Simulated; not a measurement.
**C₃H₉ClZr: one molecule under many settings**

How do the results and run time of C₃H₉ClZr respond when the settings are drawn wide?

Program: an electronic-structure code, Gaussian basis. Level of theory: the settings change from run to run. These are calculated values, not measurements.

## 1. The molecule

The geometry comes from an earlier relaxation with PBE0-D4 in a triple-zeta def2 set; it is a stationary point, not always the lowest conformer. Zr takes a core potential in def2 sets; no spin-orbit term is included.

SMILES `[CH3][Zr]([CH3])([CH3])[Cl]`, 14 atoms, charge 0, spin multiplicity 1.

Atoms are counted from 1 here; the program's logs count them from 0.

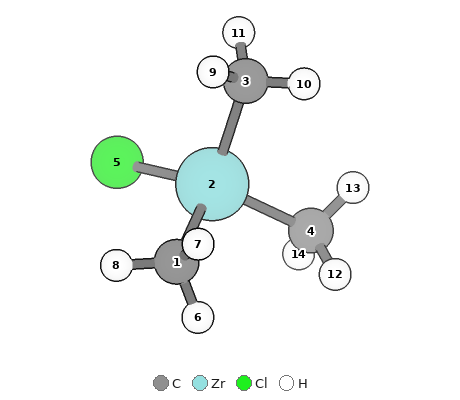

The geometry (carbon grey, zirconium light teal, chlorine green, hydrogen white); atoms are numbered from 1 in the order of the file.

## 2. r2SCANh/STO-3G

Options: coordinates scaled by 1.12, a grid of angular degree 23, D3(BJ) with three-body dispersion.

in.yaml

```yaml
crystal:
  periodic: [false, false, false]
  atoms:
    - {symbol: C, position_ang: [-1.554529, 1.709700, -0.079394]}
    - {symbol: Zr, position_ang: [0.113770, -0.007497, -0.677621]}
    - {symbol: C, position_ang: [2.171059, 0.487654, 0.593426]}
    - {symbol: C, position_ang: [-0.729592, -2.193758, 0.096107]}
    - {symbol: Cl, position_ang: [0.586285, -0.024325, -3.274566]}
    - {symbol: H, position_ang: [-2.661940, 1.203307, 0.084766]}
    - {symbol: H, position_ang: [-1.235706, 2.260551, 0.972669]}
    - {symbol: H, position_ang: [-1.661726, 2.576920, -0.940779]}
    - {symbol: H, position_ang: [2.293557, 1.697614, 0.769098]}
    - {symbol: H, position_ang: [2.128017, -0.048048, 1.699400]}
    - {symbol: H, position_ang: [3.180185, 0.087871, 0.020773]}
    - {symbol: H, position_ang: [-1.637041, -2.042815, 0.911623]}
    - {symbol: H, position_ang: [0.168080, -2.825810, 0.648919]}
    - {symbol: H, position_ang: [-1.160396, -2.881395, -0.824419]}
basis:
  gaussian: {orbitals: STO-3G, final_grid: {core_spheres: 8, valence_spheres: 7, degree: 23}}
hamiltonian: {xc: {name: r2SCANh}, dispersion: d3bjatm}
```

Launch:

```bash
dft run in.yaml --threads 4 --pin off --events-out ev --progress --plain --max-ram 11315MiB
```

The log of the run:

```text
Functional definition: r2SCANh
  name "r2SCANh"
  cite "Bursch, Neugebauer, Ehlert & Grimme, J. Chem. Phys. 156, 134105 (2022) doi:10.1063/5.0086040"
  cite "Furness, Kaplan, Ning, Perdew & Sun, J. Phys. Chem. Lett. 11, 8208 (2020) doi:10.1021/acs.jpclett.0c02405"
  cite "Furness, Kaplan, Ning, Perdew & Sun, J. Phys. Chem. Lett. 11, 9248 (2020) doi:10.1021/acs.jpclett.0c03077"
  parent r2scan
  parameter a = 0.1
  parameter k0 = 0.174
  parameter k1 = 0.065
  parameter a1 = 4.9479
  exchange = (1 - a)*r2scan_x(k0 = k0, k1 = k1, a1 = a1) + a*exact_x
  correlation = r2scan_c
750 factors; integrals over basis functions are off by at most 5.8e-5 eV
mean field evaluation 1: about -110975.9098 eV, gradient 2.4e1 eV
mean field evaluation 2: about -110945.0317 eV, gradient 1.1e2 eV
mean field evaluation 4: about -110978.5251 eV, gradient 4.2e0 eV
mean field evaluation 8: about -110978.3738 eV, gradient 1.1e-1 eV
mean field -110978.37387895 eV, -4078.3800162079 hartree, gradient 1.8e-5 eV, S^2 0.000000; 0 other end points of the search recorded, 0 dependent functions left out
reference -110978.37388515 eV, -4078.3800164358 hartree; 42, 42 occupied and 18, 18 virtual orbitals, 750 factors
Total energy: -110978.46779740 eV, -4078.3834676470 hartree
```

Wall time 1.2 s (4 threads of Arm Neoverse V2, shared host).

## 3. wPBEh/def2-SVP

Options: high accuracy.

in.yaml

```yaml
crystal:
  periodic: [false, false, false]
  atoms:
    - {symbol: C, position_ang: [-1.387972, 1.526517, -0.070888]}
    - {symbol: Zr, position_ang: [0.101580, -0.006694, -0.605019]}
    - {symbol: C, position_ang: [1.938446, 0.435406, 0.529844]}
    - {symbol: C, position_ang: [-0.651422, -1.958712, 0.085809]}
    - {symbol: Cl, position_ang: [0.523469, -0.021719, -2.923720]}
    - {symbol: H, position_ang: [-2.376732, 1.074381, 0.075684]}
    - {symbol: H, position_ang: [-1.103309, 2.018349, 0.868455]}
    - {symbol: H, position_ang: [-1.483684, 2.300821, -0.839981]}
    - {symbol: H, position_ang: [2.047819, 1.515727, 0.686695]}
    - {symbol: H, position_ang: [1.900016, -0.042900, 1.517322]}
    - {symbol: H, position_ang: [2.839451, 0.078456, 0.018547]}
    - {symbol: H, position_ang: [-1.461644, -1.823942, 0.813949]}
    - {symbol: H, position_ang: [0.150071, -2.523045, 0.579392]}
    - {symbol: H, position_ang: [-1.036068, -2.572674, -0.736089]}
basis:
  gaussian: {orbitals: def2-SVP}
hamiltonian: {xc: {name: wPBEh}}
accuracy: high
output: {forces: true}
```

Launched as before.

The log of the run, cut to the lines that bear on the results:

```text
Functional definition: wPBEh
  name "wPBEh"
  cite "Heyd, Scuseria & Ernzerhof, J. Chem. Phys. 118, 8207 (2003) doi:10.1063/1.1564060"
  cite "Krukau, Vydrov, Izmaylov & Scuseria, J. Chem. Phys. 125, 224106 (2006) doi:10.1063/1.2404663"
  cite "Heyd & Scuseria, J. Chem. Phys. 120, 7274 (2004) doi:10.1063/1.1668634"
  cite "Ernzerhof & Perdew, J. Chem. Phys. 109, 3313 (1998) doi:10.1063/1.476928"
  cite "Perdew, Burke & Ernzerhof, Phys. Rev. Lett. 77, 3865 (1996) doi:10.1103/PhysRevLett.77.3865"
  parent pbe
[...]
3323 factors; integrals over basis functions are off by at most 2.8e-8 eV
137 factors; integrals over basis functions are off by at most 2.4e-9 eV
[...]
mean field -17048.92439406 eV, -626.5364153056 hartree, gradient 7.3e-8 eV, S^2 0.000000; 0 other end points of the search recorded, 0 dependent functions left out
[...]
Atom 4 at     0.523469    -0.021719    -2.923720 Å, force     0.025553    -0.000173    -0.139371 eV/Å
Atom 5 at    -2.376732     1.074381     0.075684 Å, force    -0.265449    -0.119197     0.035304 eV/Å
Atom 6 at    -1.103309     2.018349     0.868455 Å, force     0.076034     0.131210     0.246099 eV/Å
Atom 7 at    -1.483684     2.300821    -0.839981 Å, force    -0.026312     0.213271    -0.208726 eV/Å
Atom 8 at     2.047819     1.515727     0.686695 Å, force     0.031265     0.284805     0.037711 eV/Å
Atom 9 at     1.900016    -0.042900     1.517322 Å, force    -0.009238    -0.125982     0.255674 eV/Å
Atom 10 at     2.839451     0.078456     0.018547 Å, force     0.243491    -0.097118    -0.136807 eV/Å
Atom 11 at    -1.461644    -1.823942     0.813949 Å, force    -0.214054     0.035197     0.189505 eV/Å
Atom 12 at     0.150071    -2.523045     0.579392 Å, force     0.210849    -0.150194     0.125353 eV/Å
Atom 13 at    -1.036068    -2.572674    -0.736089 Å, force    -0.105561    -0.166690    -0.221527 eV/Å
Dipole moment:    -0.074407     0.001703     0.398349 e Å
```

It took 11 s on 4 threads of Arm Neoverse V2, shared host; peak memory 0.76 GiB.

Largest force 0.300 eV/Å, dipole 1.95 D.

## 4. RPBE/def2-TZVP

Set apart from the defaults: unrestricted orbitals, atoms shaken by 0.08 Å, the search for lower states set to light.

in.yaml

```yaml
crystal:
  periodic: [false, false, false]
  atoms:
    - {symbol: C, position_ang: [-1.215396, 1.599016, -0.175720]}
    - {symbol: Zr, position_ang: [0.083337, 0.038125, -0.643731]}
    - {symbol: C, position_ang: [1.966355, 0.399526, 0.504917]}
    - {symbol: C, position_ang: [-0.549627, -1.858701, 0.181448]}
    - {symbol: Cl, position_ang: [0.561606, -0.087405, -2.846015]}
    - {symbol: H, position_ang: [-2.387586, 1.113542, 0.002527]}
    - {symbol: H, position_ang: [-1.073757, 2.082461, 0.922057]}
    - {symbol: H, position_ang: [-1.504853, 2.307537, -0.843482]}
    - {symbol: H, position_ang: [1.916075, 1.495437, 0.538840]}
    - {symbol: H, position_ang: [1.951206, -0.089386, 1.470050]}
    - {symbol: H, position_ang: [2.800854, 0.078944, -0.142475]}
    - {symbol: H, position_ang: [-1.559982, -1.778837, 0.790864]}
    - {symbol: H, position_ang: [0.090232, -2.559067, 0.579186]}
    - {symbol: H, position_ang: [-1.018416, -2.526806, -0.683326]}
basis:
  gaussian: {orbitals: def2-TZVP}
magnetization: {spin_polarized: true, initial_magnetization: 0}
hamiltonian: {xc: {name: RPBE}}
scf: {lower_state_search: light}
output: {forces: true}
```

The command is unchanged.

The log of the run, cut to the lines that bear on the results:

```text
Functional definition: RPBE
  name "RPBE"
  cite "Hammer, Hansen & Nørskov, Phys. Rev. B 59, 7413 (1999) doi:10.1103/PhysRevB.59.7413"
  cite "Perdew, Burke & Ernzerhof, Phys. Rev. Lett. 77, 3865 (1996) doi:10.1103/PhysRevLett.77.3865"
[...]
1513 factors; their error is unknown
[...]
mean field -17063.83580943 eV, -627.0843997132 hartree, gradient 1.6e-5 eV, S^2 0.000000; 0 other end points of the search recorded, 0 dependent functions left out
[...]
reference -17063.83587827 eV, -627.0844022429 hartree; 28, 28 occupied and 196, 196 virtual orbitals, 1513 factors
Total energy: -17063.83587827 eV, -627.0844022429 hartree
Atom 0 at    -1.215396     1.599016    -0.175720 Å, force    -3.730950    -1.011337     5.119439 eV/Å
Atom 1 at     0.083337     0.038125    -0.643731 Å, force     1.358278    -1.072786     1.545361 eV/Å
[...]
Atom 4 at     0.561606    -0.087405    -2.846015 Å, force     0.432305    -0.093805    -2.142026 eV/Å
Atom 5 at    -2.387586     1.113542     0.002527 Å, force     2.751632     0.597293    -0.313923 eV/Å
Atom 6 at    -1.073757     2.082461     0.922057 Å, force    -0.026846    -0.730146    -2.188586 eV/Å
Atom 7 at    -1.504853     2.307537    -0.843482 Å, force    -0.469686     2.825526    -2.211188 eV/Å
Atom 8 at     1.916075     1.495437     0.538840 Å, force     0.348945     0.259469     0.389743 eV/Å
Atom 9 at     1.951206    -0.089386     1.470050 Å, force     0.198376    -0.035323     0.533993 eV/Å
Atom 10 at     2.800854     0.078944    -0.142475 Å, force     0.128914     0.054561     0.313465 eV/Å
Atom 11 at    -1.559982    -1.778837     0.790864 Å, force     1.825703     0.012006    -0.377343 eV/Å
Atom 12 at     0.090232    -2.559067     0.579186 Å, force     1.838271    -1.573935     1.634535 eV/Å
Atom 13 at    -1.018416    -2.526806    -0.683326 Å, force     0.790234     1.202642     0.746689 eV/Å
Dipole moment:    -0.214897     0.063588     0.203423 e Å
```

Wall time 6 s (4 threads of Arm Neoverse V2, shared host).

Largest force 6.415 eV/Å, dipole 1.45 D, ⟨S²⟩ 0.000.

## 5. PBE/def2-TZVP

Options: D3(BJ) with three-body dispersion.

in.yaml

```yaml
crystal:
  periodic: [false, false, false]
  atoms:
    - {symbol: C, position_ang: [-1.387972, 1.526517, -0.070888]}
    - {symbol: Zr, position_ang: [0.101580, -0.006694, -0.605019]}
    - {symbol: C, position_ang: [1.938446, 0.435406, 0.529844]}
    - {symbol: C, position_ang: [-0.651422, -1.958712, 0.085809]}
    - {symbol: Cl, position_ang: [0.523469, -0.021719, -2.923720]}
    - {symbol: H, position_ang: [-2.376732, 1.074381, 0.075684]}
    - {symbol: H, position_ang: [-1.103309, 2.018349, 0.868455]}
    - {symbol: H, position_ang: [-1.483684, 2.300821, -0.839981]}
    - {symbol: H, position_ang: [2.047819, 1.515727, 0.686695]}
    - {symbol: H, position_ang: [1.900016, -0.042900, 1.517322]}
    - {symbol: H, position_ang: [2.839451, 0.078456, 0.018547]}
    - {symbol: H, position_ang: [-1.461644, -1.823942, 0.813949]}
    - {symbol: H, position_ang: [0.150071, -2.523045, 0.579392]}
    - {symbol: H, position_ang: [-1.036068, -2.572674, -0.736089]}
basis:
  gaussian: {orbitals: def2-TZVP}
hamiltonian: {xc: {name: PBE}, dispersion: d3bjatm}
```

The command is unchanged.

The log of the run:

```text
Functional definition: PBE
  name "PBE"
  cite "Perdew, Burke & Ernzerhof, Phys. Rev. Lett. 77, 3865 (1996) doi:10.1103/PhysRevLett.77.3865"
  parent pbe
  parameter kappa = 0.804
  parameter beta = 0.06672455060314922
  exchange = pbe_x(kappa = kappa, mu = beta*pi^2/3)
  correlation = pbe_c(beta = beta)
1513 factors; their error is unknown
mean field evaluation 1: about -17026.0598 eV, gradient 1.1e2 eV
mean field evaluation 2: about -16935.1457 eV, gradient 2.0e2 eV
mean field evaluation 4: about -17052.6660 eV, gradient 3.1e1 eV
mean field evaluation 8: about -17055.3342 eV, gradient 2.1e-1 eV
mean field evaluation 16: about -17055.3073 eV, gradient 5.9e-4 eV
mean field -17055.30727224 eV, -626.7709817524 hartree, gradient 6.4e-5 eV, S^2 0.000000; 0 other end points of the search recorded, 0 dependent functions left out
reference -17055.30734020 eV, -626.7709842497 hartree; 28, 28 occupied and 196, 196 virtual orbitals, 1513 factors
Total energy: -17055.61746843 eV, -626.7823812519 hartree
```

It took 2.8 s on 4 threads of Arm Neoverse V2, shared host.

## 6. wB97X-V/STO-3G

Options: charge -1, multiplicity 2, restricted open-shell orbitals, atoms shaken by 0.15 Å.

in.yaml

```yaml
crystal:
  periodic: [false, false, false]
  atoms:
    - {symbol: C, position_ang: [-1.551574, 1.623412, -0.306939]}
    - {symbol: Zr, position_ang: [0.126050, 0.271672, -0.667462]}
    - {symbol: C, position_ang: [2.236648, 0.241028, 0.453504]}
    - {symbol: C, position_ang: [-0.453224, -2.039721, 0.345672]}
    - {symbol: Cl, position_ang: [0.591421, -0.064625, -2.855684]}
    - {symbol: H, position_ang: [-2.398873, 0.948240, 0.143877]}
    - {symbol: H, position_ang: [-1.083876, 2.063959, 0.952505]}
    - {symbol: H, position_ang: [-1.679744, 2.370043, -0.840325]}
    - {symbol: H, position_ang: [2.138032, 1.589767, 0.579557]}
    - {symbol: H, position_ang: [1.818990, 0.174019, 1.429702]}
    - {symbol: H, position_ang: [2.820116, 0.178080, 0.147336]}
    - {symbol: H, position_ang: [-1.325615, -1.789559, 0.778403]}
    - {symbol: H, position_ang: [0.264069, -2.547036, 0.740213]}
    - {symbol: H, position_ang: [-1.045011, -2.564576, -0.547699]}
basis:
  gaussian: {orbitals: STO-3G}
total_charge: -1
magnetization: {spin_polarized: false, initial_magnetization: 1}
hamiltonian: {xc: {name: wB97X-V}}
output: {forces: true}
```

Launched as before.

The log of the run, cut to the lines that bear on the results:

```text
Functional definition: wB97X-V
  name "wB97X-V"
  cite "Mardirossian & Head-Gordon, Phys. Chem. Chem. Phys. 16, 9904 (2014) doi:10.1039/C3CP54374A"
  cite "Becke, J. Chem. Phys. 107, 8554 (1997) doi:10.1063/1.475007"
  cite "Vydrov & Van Voorhis, J. Chem. Phys. 133, 244103 (2010) doi:10.1063/1.3521275"
[...]
      + integral(e_c_pw_opposite_spin*poly(b97_u_opposite, cos0, cos1)) + vv10(b, c)
760 factors; integrals over basis functions are off by at most 5.2e-5 eV
244 factors; integrals over basis functions are off by at most 1.7e-6 eV
[...]
mean field -110954.35465436 eV, -4077.4973259851 hartree, gradient 5.0e-6 eV, S^2 0.750000; 6 other end points of the search recorded, 0 dependent functions left out
[...]
reference -110954.35465294 eV, -4077.4973259326 hartree; 43, 42 occupied and 17, 18 virtual orbitals, 760 factors
Total energy: -110954.35465294 eV, -4077.4973259326 hartree
[...]
Atom 4 at     0.591421    -0.064625    -2.855684 Å, force     0.473568    -0.050741    -3.164274 eV/Å
Atom 5 at    -2.398873     0.948240     0.143877 Å, force     0.810020     2.116560    -2.044402 eV/Å
Atom 6 at    -1.083876     2.063959     0.952505 Å, force    -1.586688    -1.372627    -5.198646 eV/Å
Atom 7 at    -1.679744     2.370043    -0.840325 Å, force    -2.887675     9.044167    -5.994235 eV/Å
Atom 8 at     2.138032     1.589767     0.579557 Å, force     0.642686    -4.641401    -1.242644 eV/Å
Atom 9 at     1.818990     0.174019     1.429702 Å, force     1.333213    -2.095608     1.121575 eV/Å
Atom 10 at     2.820116     0.178080     0.147336 Å, force    60.169991    -8.415590   -29.793905 eV/Å
Atom 11 at    -1.325615    -1.789559     0.778403 Å, force    -2.938726     0.910289     4.400231 eV/Å
Atom 12 at     0.264069    -2.547036     0.740213 Å, force     5.007626    -4.172611     3.584591 eV/Å
Atom 13 at    -1.045011    -2.564576    -0.547699 Å, force     2.899022     0.439745     1.528732 eV/Å
Dipole moment:    -0.292537     0.481570    -0.010402 e Å
```

Wall time 22 s (4 threads of Arm Neoverse V2, shared host).

Largest force 71.631 eV/Å.

## 7. wB97X/x2c-TZVPPall

in.yaml

```yaml
crystal:
  periodic: [false, false, false]
  atoms:
    - {symbol: C, position_ang: [-1.387972, 1.526517, -0.070888]}
    - {symbol: Zr, position_ang: [0.101580, -0.006694, -0.605019]}
    - {symbol: C, position_ang: [1.938446, 0.435406, 0.529844]}
    - {symbol: C, position_ang: [-0.651422, -1.958712, 0.085809]}
    - {symbol: Cl, position_ang: [0.523469, -0.021719, -2.923720]}
    - {symbol: H, position_ang: [-2.376732, 1.074381, 0.075684]}
    - {symbol: H, position_ang: [-1.103309, 2.018349, 0.868455]}
    - {symbol: H, position_ang: [-1.483684, 2.300821, -0.839981]}
    - {symbol: H, position_ang: [2.047819, 1.515727, 0.686695]}
    - {symbol: H, position_ang: [1.900016, -0.042900, 1.517322]}
    - {symbol: H, position_ang: [2.839451, 0.078456, 0.018547]}
    - {symbol: H, position_ang: [-1.461644, -1.823942, 0.813949]}
    - {symbol: H, position_ang: [0.150071, -2.523045, 0.579392]}
    - {symbol: H, position_ang: [-1.036068, -2.572674, -0.736089]}
basis:
  gaussian: {orbitals: x2c-TZVPPall}
hamiltonian: {xc: {name: wB97X}}
output: {forces: true}
```

The command is unchanged.

The log of the run, cut to the lines that bear on the results:

```text
Functional definition: wB97X
  name "wB97X"
  cite "Chai & Head-Gordon, J. Chem. Phys. 128, 084106 (2008) doi:10.1063/1.2834918"
  cite "Becke, J. Chem. Phys. 107, 8554 (1997) doi:10.1063/1.475007"
[...]
  # The coefficients of nought are those of the uniform gas.
[...]
      + exact_x_lr(omega)
[...]
      + integral(e_c_pw_opposite_spin*poly(b97_u_opposite, 1, cos1, cos2, cos3, cos4))
1955 factors; their error is unknown
441 factors; integrals over basis functions are off by at most 9.4e-6 eV
[...]
mean field -113744.15374007 eV, -4180.0205513909 hartree, gradient 4.4e-5 eV, S^2 0.000000; 0 other end points of the search recorded, 0 dependent functions left out
[...]
reference -113744.15368619 eV, -4180.0205494111 hartree; 42, 42 occupied and 298, 298 virtual orbitals, 1955 factors
Total energy: -113744.15368619 eV, -4180.0205494111 hartree
Relativity: scalar
[...]
Atom 4 at     0.523469    -0.021719    -2.923720 Å, force     0.019351    -0.000182    -0.106503 eV/Å
Atom 5 at    -2.376732     1.074381     0.075684 Å, force     0.051727     0.045686    -0.005684 eV/Å
Atom 6 at    -1.103309     2.018349     0.868455 Å, force    -0.036093    -0.020545    -0.058664 eV/Å
Atom 7 at    -1.483684     2.300821    -0.839981 Å, force    -0.005630    -0.035983     0.058016 eV/Å
Atom 8 at     2.047819     1.515727     0.686695 Å, force     0.010491    -0.071453    -0.001541 eV/Å
Atom 9 at     1.900016    -0.042900     1.517322 Å, force     0.018449     0.040754    -0.059175 eV/Å
Atom 10 at     2.839451     0.078456     0.018547 Å, force    -0.045765     0.026372     0.047271 eV/Å
Atom 11 at    -1.461644    -1.823942     0.813949 Å, force     0.052553    -0.028593    -0.043226 eV/Å
Atom 12 at     0.150071    -2.523045     0.579392 Å, force    -0.064173     0.020386    -0.029186 eV/Å
Atom 13 at    -1.036068    -2.572674    -0.736089 Å, force     0.017322     0.025975     0.064105 eV/Å
Dipole moment:    -0.071560     0.001451     0.379143 e Å
```

Wall time 28 s (4 threads of Arm Neoverse V2, shared host); peak memory 1.9 GiB.

Largest force 0.108 eV/Å, dipole 1.85 D.

## 8. RPA/def2-mTZVPP

Options: correlated electrons set to all.

in.yaml, as its differences from that of step 7:

```diff
@@ -18,4 +18,4 @@
 basis:
-  gaussian: {orbitals: x2c-TZVPPall}
-hamiltonian: {xc: {name: wB97X}}
-output: {forces: true}
+  gaussian: {orbitals: def2-mTZVPP}
+hamiltonian: {xc: {name: PBE0}}
+correlation: {method: rpa, electrons: all}
```

Launched as before.

The log of the run:

```text
Functional definition: PBE0
  name "PBE0"
  cite "Adamo & Barone, J. Chem. Phys. 110, 6158 (1999) doi:10.1063/1.478522"
  cite "Perdew, Burke & Ernzerhof, Phys. Rev. Lett. 77, 3865 (1996) doi:10.1103/PhysRevLett.77.3865"
  parent pbe
  parameter a = 0.25
  parameter kappa = 0.804
  parameter beta = 0.06672455060314922
  exchange = (1 - a)*pbe_x(kappa = kappa, mu = beta*pi^2/3) + a*exact_x
  correlation = pbe_c(beta = beta)
1599 factors; integrals over basis functions are off by at most 1.1e-3 eV
mean field evaluation 1: about -17040.2946 eV, gradient 8.3e1 eV
mean field evaluation 2: about -17040.5505 eV, gradient 8.2e1 eV
mean field evaluation 4: about -17054.4453 eV, gradient 2.2e1 eV
mean field evaluation 8: about -17055.8411 eV, gradient 2.5e-1 eV
mean field evaluation 16: about -17055.8594 eV, gradient 1.1e-4 eV
mean field -17055.85940788 eV, -626.7912723628 hartree, gradient 5.5e-6 eV, S^2 0.000000; 0 other end points of the search recorded, 0 dependent functions left out
reference -17005.85883839 eV, -624.9537853256 hartree; 28, 28 occupied and 134, 134 virtual orbitals, 1599 factors
Total energy: -17044.87083116 eV, -626.3874496166 hartree
```

Wall time 6.5 s (4 threads of Arm Neoverse V2, shared host).

(Part 1 of 2 ends here.)
